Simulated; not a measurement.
**Single-point calculation of BH₄O₂F**

System: BH₄O₂F.
Method: RKS r2SCAN0-D4/def2-TZVPP.

The geometry comes from this level: PBE0-D4/def2-TZVP.

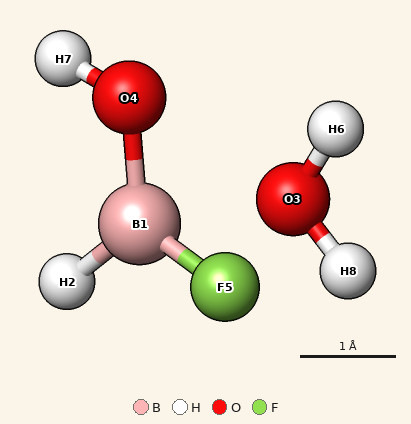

**Figure 1.** The structure (ball-and-stick view, seen at a tilt; atoms are numbered from 1 in the order of the input). Bond lengths as drawn: B–F 1.33 Å, B–H 1.20 Å, B–O 1.36 Å and H–O 0.96 Å.

## The input
```yaml
crystal:
  periodic: [false, false, false]
  atoms:
    - {symbol: B, position_ang: [-1.460767, -0.685559, 0.589378]}
    - {symbol: H, position_ang: [-1.297866, -1.855098, 0.401745]}
    - {symbol: O, position_ang: [-0.060906, -0.074056, -1.344175]}
    - {symbol: O, position_ang: [-2.551545, -0.002797, 0.163632]}
    - {symbol: F, position_ang: [-0.640976, -0.035497, 1.414915]}
    - {symbol: H, position_ang: [-0.434819, 0.810015, -1.404549]}
    - {symbol: H, position_ang: [-3.125519, -0.540820, -0.384551]}
    - {symbol: H, position_ang: [0.800828, 0.044766, -0.935090]}
basis:
  gaussian: {orbitals: def2-TZVPP}
hamiltonian: {xc: {name: r2SCAN0}, dispersion: d4}
```

Run as:
```bash
dft run in.yaml --threads 8 --pin off --events-out ev --progress --plain --max-ram 19148MiB
```

## What the program printed
```
Functional definition: r2SCAN0
  name "r2SCAN0"
  cite "Bursch, Neugebauer, Ehlert & Grimme, J. Chem. Phys. 156, 134105 (2022) doi:10.1063/5.0086040"
  cite "Furness, Kaplan, Ning, Perdew & Sun, J. Phys. Chem. Lett. 11, 8208 (2020) doi:10.1021/acs.jpclett.0c02405"
  cite "Furness, Kaplan, Ning, Perdew & Sun, J. Phys. Chem. Lett. 11, 9248 (2020) doi:10.1021/acs.jpclett.0c03077"
  parent r2scan
  parameter a = 0.25
  parameter k0 = 0.174
  parameter k1 = 0.065
  parameter a1 = 4.9479
  exchange = (1 - a)*r2scan_x(k0 = k0, k1 = k1, a1 = a1) + a*exact_x
  correlation = r2scan_c
863 factors; their error is unknown
mean field evaluation 1: about -7547.4670 eV, gradient 6.7e1 eV
mean field evaluation 2: about -7542.0945 eV, gradient 8.8e1 eV
mean field evaluation 4: about -7554.2717 eV, gradient 2.8e0 eV
mean field evaluation 8: about -7554.2840 eV, gradient 3.3e-2 eV
mean field evaluation 16: about -7554.3051 eV, gradient 4.9e-5 eV
mean field -7554.30510864 eV, -277.6155922505 hartree, gradient 4.9e-5 eV, S^2 0.000000; 0 other end points of the search recorded, 0 dependent functions left out
reference -7554.30511715 eV, -277.6155925634 hartree; 17, 17 occupied and 163, 163 virtual orbitals, 863 factors
Total energy: -7554.32982510 eV, -277.6165005637 hartree
```

## Results in brief

```csv
quantity,value
outcome,converged
total energy,−7554.3298 eV
mean-field energy,−7554.3051 eV
dispersion energy,−0.0247 eV
SCF solution under orbital rotations,stable
hardware,"8 threads of Arm Neoverse V2, 23 GiB of memory available, shared host"
wall time,1.1 s (CPU time 6.5 s)
peak memory,0.56 GiB
```
